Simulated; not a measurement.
# SiPH (singlet): B2PLYP, RKS PBE0, RPA-PBE over a scan of the distance Si1–P2, 6-31G

How well do these functionals follow the top wave-function level for SiPH (singlet) over a scan of the distance Si1–P2?

Program: an electronic-structure code, Gaussian basis. Level of theory: 6-31G, all electrons in the functionals, frozen cores in the correlation of double hybrids and RPA. These are calculated values, not measurements.

Plan: B2PLYP, RKS PBE0, RPA-PBE, at 1.647 Å; 1.839 Å; 2.045 Å; 2.262 Å; 2.518 Å; 2.759 Å; 3.343 Å; 3.840 Å; 4.508 Å; 5.446 Å; 6.939 Å (not every functional at every point).

8 further runs of the same task are left out: 1 for a known fault of the program, 7 that didn't finish. Runs told in other sessions of the task aren't counted.

## 1. The system

The geometry derives from a PBE0/def2-TZVP stationary point (not a proven minimum). One bond is set to the value named and the two fragments are kept rigid.

3 atoms, charge 0, spin multiplicity 1.

Atoms are counted from 1 here; the program's logs count them from 0.

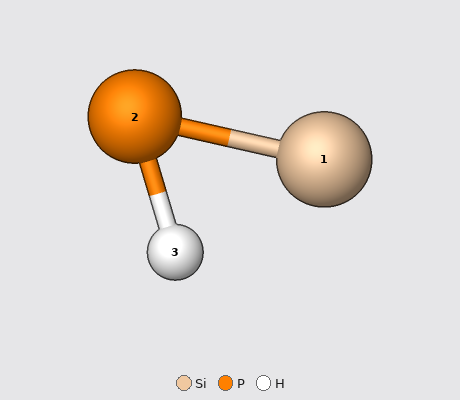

The structure; silicon light orange, phosphorus orange, hydrogen white; atoms are numbered from 1 in the order of the file.

No dispersion term is added.

The geometry shown and the zero of energy belong to the point 2.045 Å. The yardstick, FCI, and other wave-function levels (R restricted, U unrestricted, valence and pair active spaces) come from earlier runs.

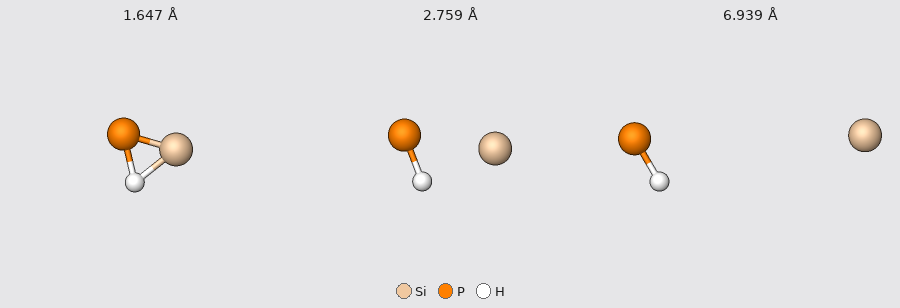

Three points of the scan; sticks are drawn by distance.

## 2. B2PLYP, 1.647 Å

Contents of in.yaml:

```yaml
crystal:
  periodic: [false, false, false]
  atoms:
    - {symbol: Si, position_ang: [0.000000, -0.012167, 0.864817]}
    - {symbol: P, position_ang: [0.000000, -0.030534, -0.782081]}
    - {symbol: H, position_ang: [0.000000, 1.277315, -0.064310]}
basis:
  gaussian: {orbitals: 6-31G}
hamiltonian: {xc: {name: B2PLYP}}
correlation: {electrons: outside_noble_gas}
```

Run with:

```bash
> dft run in.yaml --threads 1 --pin off --events-out ev --progress --plain --max-ram 4096MiB --backend cpu
```

The program printed, shortened:

```text
Functional definition: B2PLYP
  name "B2PLYP"
  cite "Grimme, J. Chem. Phys. 124, 034108 (2006) doi:10.1063/1.2148954"
  cite "Becke, Phys. Rev. A 38, 3098 (1988) doi:10.1103/PhysRevA.38.3098"
  cite "Lee, Yang & Parr, Phys. Rev. B 37, 785 (1988) doi:10.1103/PhysRevB.37.785"
[...]
312 factors; integrals over basis functions are off by at most 2.6e-4 eV
[...]
mean field -17164.48710729 eV, -630.7832666857 hartree, gradient 5.4e-6 eV, S^2 0.000000; 0 other end points of the search recorded, 0 dependent functions left out
10 core orbitals not correlated: weight in the atoms' cores, before any rotation towards them, 1.000 or more for the frozen orbitals, at most 0.000 for the correlated occupied ones
reference -17164.48721786 eV, -630.7832707489 hartree; 5, 5 occupied and 13, 13 virtual orbitals, 312 factors
second order -3.48693094 eV of doubles, -0.00000000 eV of singles
Total energy: -17165.42868921 eV, -630.8178691831 hartree
```

Wall time 0.51 s (1 thread of AMD EPYC 7R13, shared host).

## 3. B2PLYP, 1.839 Å

Contents of in.yaml:

```yaml
crystal:
  periodic: [false, false, false]
  atoms:
    - {symbol: Si, position_ang: [0.000000, -0.011027, 0.967037]}
    - {symbol: P, position_ang: [0.000000, -0.031535, -0.871848]}
    - {symbol: H, position_ang: [0.000000, 1.276314, -0.154077]}
basis:
  gaussian: {orbitals: 6-31G}
hamiltonian: {xc: {name: B2PLYP}}
correlation: {electrons: outside_noble_gas}
```

The command is unchanged.

The program printed, shortened:

```text
Functional definition: B2PLYP
  name "B2PLYP"
  cite "Grimme, J. Chem. Phys. 124, 034108 (2006) doi:10.1063/1.2148954"
  cite "Becke, Phys. Rev. A 38, 3098 (1988) doi:10.1103/PhysRevA.38.3098"
  cite "Lee, Yang & Parr, Phys. Rev. B 37, 785 (1988) doi:10.1103/PhysRevB.37.785"
[...]
312 factors; integrals over basis functions are off by at most 2.6e-4 eV
[...]
mean field -17168.04550178 eV, -630.9140352713 hartree, gradient 8.7e-6 eV, S^2 0.000000; 0 other end points of the search recorded, 0 dependent functions left out
10 core orbitals not correlated: weight in the atoms' cores, before any rotation towards them, 1.000 or more for the frozen orbitals, at most 0.000 for the correlated occupied ones
reference -17168.04561367 eV, -630.9140393832 hartree; 5, 5 occupied and 13, 13 virtual orbitals, 312 factors
second order -3.73994482 eV of doubles, -0.00000000 eV of singles
Total energy: -17169.05539877 eV, -630.9511483012 hartree
```

It took 0.48 s on 1 thread of AMD EPYC 7R13, shared host.

## 4. B2PLYP, 2.045 Å

Contents of in.yaml:

```yaml
crystal:
  periodic: [false, false, false]
  atoms:
    - {symbol: Si, position_ang: [0.000000, -0.009804, 1.076668]}
    - {symbol: P, position_ang: [0.000000, -0.032609, -0.968123]}
    - {symbol: H, position_ang: [0.000000, 1.275240, -0.250352]}
basis:
  gaussian: {orbitals: 6-31G}
magnetization: {spin_polarized: true, initial_magnetization: 0}
hamiltonian: {xc: {name: B2PLYP}}
correlation: {electrons: outside_noble_gas}
```

Same command.

The program printed, shortened:

```text
Functional definition: B2PLYP
  name "B2PLYP"
  cite "Grimme, J. Chem. Phys. 124, 034108 (2006) doi:10.1063/1.2148954"
  cite "Becke, Phys. Rev. A 38, 3098 (1988) doi:10.1103/PhysRevA.38.3098"
  cite "Lee, Yang & Parr, Phys. Rev. B 37, 785 (1988) doi:10.1103/PhysRevB.37.785"
[...]
312 factors; integrals over basis functions are off by at most 2.6e-4 eV
[...]
mean field -17169.32266688 eV, -630.9609702228 hartree, gradient 4.5e-6 eV, S^2 0.000000; 2 other end points of the search recorded, 0 dependent functions left out
10 core orbitals not correlated: weight in the atoms' cores, before any rotation towards them, 1.000 or more for the frozen orbitals, at most 0.000 for the correlated occupied ones
reference -17169.32278003 eV, -630.9609743811 hartree; 5, 5 occupied and 13, 13 virtual orbitals, 312 factors
second order -4.11275056 eV of doubles, -0.00000000 eV of singles
Total energy: -17170.43322268 eV, -631.0017823959 hartree
```

It took 0.78 s on 1 thread of AMD EPYC 7R13, shared host.

From the report: ⟨S²⟩ of the determinant 0.000 (pure singlet: 0.00).

## 5. B2PLYP, 2.262 Å

Contents of in.yaml:

```yaml
crystal:
  periodic: [false, false, false]
  atoms:
    - {symbol: Si, position_ang: [0.000000, -0.008515, 1.192242]}
    - {symbol: P, position_ang: [0.000000, -0.033741, -1.069617]}
    - {symbol: H, position_ang: [0.000000, 1.274108, -0.351846]}
basis:
  gaussian: {orbitals: 6-31G}
magnetization: {spin_polarized: true, initial_magnetization: 0}
hamiltonian: {xc: {name: B2PLYP}}
correlation: {electrons: outside_noble_gas}
```

Launched as before.

The program printed, shortened:

```text
Functional definition: B2PLYP
  name "B2PLYP"
  cite "Grimme, J. Chem. Phys. 124, 034108 (2006) doi:10.1063/1.2148954"
  cite "Becke, Phys. Rev. A 38, 3098 (1988) doi:10.1103/PhysRevA.38.3098"
  cite "Lee, Yang & Parr, Phys. Rev. B 37, 785 (1988) doi:10.1103/PhysRevB.37.785"
[...]
312 factors; integrals over basis functions are off by at most 2.6e-4 eV
[...]
mean field -17169.32805018 eV, -630.9611680554 hartree, gradient 8.9e-7 eV, S^2 0.079570; 7 other end points of the search recorded, 0 dependent functions left out
10 core orbitals not correlated: weight in the atoms' cores, before any rotation towards them, 1.000 or more for the frozen orbitals, at most 0.000 for the correlated occupied ones
reference -17169.32816523 eV, -630.9611722836 hartree; 5, 5 occupied and 13, 13 virtual orbitals, 312 factors
second order -4.40830128 eV of doubles, -0.00000000 eV of singles
Total energy: -17170.51840657 eV, -631.0049128462 hartree
```

Wall time 1.6 s (1 thread of AMD EPYC 7R13, shared host).

From the report: ⟨S²⟩ of the determinant 0.080 (pure singlet: 0.00).

From 2.045 Å: -0.085 eV.

## 6. B2PLYP, 2.518 Å

Contents of in.yaml:

```yaml
crystal:
  periodic: [false, false, false]
  atoms:
    - {symbol: Si, position_ang: [0.000000, -0.006995, 1.328536]}
    - {symbol: P, position_ang: [0.000000, -0.035076, -1.189307]}
    - {symbol: H, position_ang: [0.000000, 1.272773, -0.471536]}
basis:
  gaussian: {orbitals: 6-31G}
magnetization: {spin_polarized: true, initial_magnetization: 0}
hamiltonian: {xc: {name: B2PLYP}}
correlation: {electrons: outside_noble_gas}
```

Launched as before.

The program printed, shortened:

```text
Functional definition: B2PLYP
  name "B2PLYP"
  cite "Grimme, J. Chem. Phys. 124, 034108 (2006) doi:10.1063/1.2148954"
  cite "Becke, Phys. Rev. A 38, 3098 (1988) doi:10.1103/PhysRevA.38.3098"
  cite "Lee, Yang & Parr, Phys. Rev. B 37, 785 (1988) doi:10.1103/PhysRevB.37.785"
[...]
312 factors; integrals over basis functions are off by at most 2.7e-4 eV
[...]
mean field -17168.84590232 eV, -630.9434494486 hartree, gradient 2.2e-6 eV, S^2 0.619393; 9 other end points of the search recorded, 0 dependent functions left out
10 core orbitals not correlated: weight in the atoms' cores, before any rotation towards them, 1.000 or more for the frozen orbitals, at most 0.000 for the correlated occupied ones
reference -17168.84602162 eV, -630.9434538327 hartree; 5, 5 occupied and 13, 13 virtual orbitals, 312 factors
second order -3.51599235 eV of doubles, -0.00000000 eV of singles
Total energy: -17169.79533955 eV, -630.9783406233 hartree
```

It took 2.4 s on 1 thread of AMD EPYC 7R13, shared host.

From the report: ⟨S²⟩ of the determinant 0.619 (pure singlet: 0.00). The determinant of B2PLYP (⟨S²⟩ 0.62) is far from a pure spin state, so its energy mixes those of several spin states; that is harmless only where they are near-degenerate.

From 2.045 Å: +0.638 eV.

## 7. B2PLYP, 2.759 Å

Contents of in.yaml:

```yaml
crystal:
  periodic: [false, false, false]
  atoms:
    - {symbol: Si, position_ang: [0.000000, -0.005564, 1.456844]}
    - {symbol: P, position_ang: [0.000000, -0.036332, -1.301984]}
    - {symbol: H, position_ang: [0.000000, 1.271517, -0.584213]}
basis:
  gaussian: {orbitals: 6-31G}
magnetization: {spin_polarized: true, initial_magnetization: 0}
hamiltonian: {xc: {name: B2PLYP}}
correlation: {electrons: outside_noble_gas}
```

The command is unchanged.

The program printed, shortened:

```text
Functional definition: B2PLYP
  name "B2PLYP"
  cite "Grimme, J. Chem. Phys. 124, 034108 (2006) doi:10.1063/1.2148954"
  cite "Becke, Phys. Rev. A 38, 3098 (1988) doi:10.1103/PhysRevA.38.3098"
  cite "Lee, Yang & Parr, Phys. Rev. B 37, 785 (1988) doi:10.1103/PhysRevB.37.785"
[...]
312 factors; integrals over basis functions are off by at most 2.7e-4 eV
[...]
mean field -17168.38117439 eV, -630.9263710122 hartree, gradient 2.2e-6 eV, S^2 0.936379; 13 other end points of the search recorded, 0 dependent functions left out
10 core orbitals not correlated: weight in the atoms' cores, before any rotation towards them, 1.000 or more for the frozen orbitals, at most 0.000 for the correlated occupied ones
reference -17168.38129662 eV, -630.9263755041 hartree; 5, 5 occupied and 13, 13 virtual orbitals, 312 factors
second order -3.00901581 eV of doubles, -0.00000000 eV of singles
Total energy: -17169.19373089 eV, -630.9562319128 hartree
```

Run time: 3.4 s. Hardware: 1 thread of AMD EPYC 7R13, shared host.

From the report: ⟨S²⟩ of the determinant 0.936 (pure singlet: 0.00). The determinant of B2PLYP (⟨S²⟩ 0.94) is far from a pure spin state, so its energy mixes those of several spin states; that is harmless only where they are near-degenerate.

From 2.045 Å: +1.239 eV.

## 8. B2PLYP, 3.343 Å

Contents of in.yaml:

```yaml
crystal:
  periodic: [false, false, false]
  atoms:
    - {symbol: Si, position_ang: [0.000000, -0.411095, 1.989271]}
    - {symbol: P, position_ang: [0.000000, -0.448377, -1.353521]}
    - {symbol: H, position_ang: [0.000000, 0.859472, -0.635750]}
basis:
  gaussian: {orbitals: 6-31G}
magnetization: {spin_polarized: true, initial_magnetization: 0}
hamiltonian: {xc: {name: B2PLYP}}
correlation: {electrons: outside_noble_gas}
```

The command is unchanged.

The program printed, shortened:

```text
Functional definition: B2PLYP
  name "B2PLYP"
  cite "Grimme, J. Chem. Phys. 124, 034108 (2006) doi:10.1063/1.2148954"
  cite "Becke, Phys. Rev. A 38, 3098 (1988) doi:10.1103/PhysRevA.38.3098"
  cite "Lee, Yang & Parr, Phys. Rev. B 37, 785 (1988) doi:10.1103/PhysRevB.37.785"
[...]
312 factors; integrals over basis functions are off by at most 2.7e-4 eV
[...]
mean field -17167.72868220 eV, -630.9023923665 hartree, gradient 1.5e-6 eV, S^2 1.640900; 15 other end points of the search recorded, 0 dependent functions left out
10 core orbitals not correlated: weight in the atoms' cores, before any rotation towards them, 1.000 or more for the frozen orbitals, at most 0.000 for the correlated occupied ones
reference -17167.72881057 eV, -630.9023970837 hartree; 5, 5 occupied and 13, 13 virtual orbitals, 312 factors
second order -1.96451320 eV of doubles, -0.00000000 eV of singles
Total energy: -17168.25922913 eV, -630.9218896064 hartree
```

It took 6 s on 1 thread of AMD EPYC 7R13, shared host.

From the report: ⟨S²⟩ of the determinant 1.641 (pure singlet: 0.00). The determinant of B2PLYP (⟨S²⟩ 1.64) is far from a pure spin state, so its energy mixes those of several spin states; that is harmless only where they are near-degenerate.

From 2.045 Å: +2.174 eV.

## 9. B2PLYP, 3.840 Å

Contents of in.yaml:

```yaml
crystal:
  periodic: [false, false, false]
  atoms:
    - {symbol: Si, position_ang: [0.000000, -0.407400, 2.320584]}
    - {symbol: P, position_ang: [0.000000, -0.450224, -1.519177]}
    - {symbol: H, position_ang: [0.000000, 0.857625, -0.801406]}
basis:
  gaussian: {orbitals: 6-31G}
magnetization: {spin_polarized: true, initial_magnetization: 0}
hamiltonian: {xc: {name: B2PLYP}}
correlation: {electrons: outside_noble_gas}
```

Launched as before.

The program printed, shortened:

```text
Functional definition: B2PLYP
  name "B2PLYP"
  cite "Grimme, J. Chem. Phys. 124, 034108 (2006) doi:10.1063/1.2148954"
  cite "Becke, Phys. Rev. A 38, 3098 (1988) doi:10.1103/PhysRevA.38.3098"
  cite "Lee, Yang & Parr, Phys. Rev. B 37, 785 (1988) doi:10.1103/PhysRevB.37.785"
[...]
312 factors; integrals over basis functions are off by at most 2.7e-4 eV
[...]
mean field -17167.55010019 eV, -630.8958295987 hartree, gradient 1.6e-6 eV, S^2 1.878290; 6 other end points of the search recorded, 0 dependent functions left out
10 core orbitals not correlated: weight in the atoms' cores, before any rotation towards them, 1.000 or more for the frozen orbitals, at most 0.000 for the correlated occupied ones
reference -17167.55023539 eV, -630.8958345671 hartree; 5, 5 occupied and 13, 13 virtual orbitals, 312 factors
second order -1.68778446 eV of doubles, -0.00000000 eV of singles
Total energy: -17168.00593719 eV, -630.9125812995 hartree
```

Wall time 3.9 s (1 thread of AMD EPYC 7R13, shared host).

From the report: ⟨S²⟩ of the determinant 1.878 (pure singlet: 0.00). The determinant of B2PLYP (⟨S²⟩ 1.88) is far from a pure spin state, so its energy mixes those of several spin states; that is harmless only where they are near-degenerate.

From 2.045 Å: +2.427 eV.

## 10. B2PLYP, 4.508 Å

Contents of in.yaml:

```yaml
crystal:
  periodic: [false, false, false]
  atoms:
    - {symbol: Si, position_ang: [0.000000, -0.402434, 2.765889]}
    - {symbol: P, position_ang: [0.000000, -0.452707, -1.741830]}
    - {symbol: H, position_ang: [0.000000, 0.855142, -1.024059]}
basis:
  gaussian: {orbitals: 6-31G}
magnetization: {spin_polarized: true, initial_magnetization: 0}
hamiltonian: {xc: {name: B2PLYP}}
correlation: {electrons: outside_noble_gas}
```

The command is unchanged.

The program printed, shortened:

```text
Functional definition: B2PLYP
  name "B2PLYP"
  cite "Grimme, J. Chem. Phys. 124, 034108 (2006) doi:10.1063/1.2148954"
  cite "Becke, Phys. Rev. A 38, 3098 (1988) doi:10.1103/PhysRevA.38.3098"
  cite "Lee, Yang & Parr, Phys. Rev. B 37, 785 (1988) doi:10.1103/PhysRevB.37.785"
[...]
312 factors; integrals over basis functions are off by at most 2.7e-4 eV
[...]
mean field -17167.47017319 eV, -630.8928923355 hartree, gradient 1.1e-9 eV, S^2 1.977387; 9 other end points of the search recorded, 0 dependent functions left out
10 core orbitals not correlated: weight in the atoms' cores, before any rotation towards them, 1.000 or more for the frozen orbitals, at most 0.000 for the correlated occupied ones
reference -17167.47031698 eV, -630.8928976196 hartree; 5, 5 occupied and 13, 13 virtual orbitals, 312 factors
second order -1.58537002 eV of doubles, -0.00000000 eV of singles
Total energy: -17167.89836688 eV, -630.9086281635 hartree
```

Run time: 7.5 s. Hardware: 1 thread of AMD EPYC 7R13, shared host.

From the report: ⟨S²⟩ of the determinant 1.977 (pure singlet: 0.00). The determinant of B2PLYP (⟨S²⟩ 1.98) is far from a pure spin state, so its energy mixes those of several spin states; that is harmless only where they are near-degenerate.

From 2.045 Å: +2.535 eV.

(Part 1 of 3 ends here.)
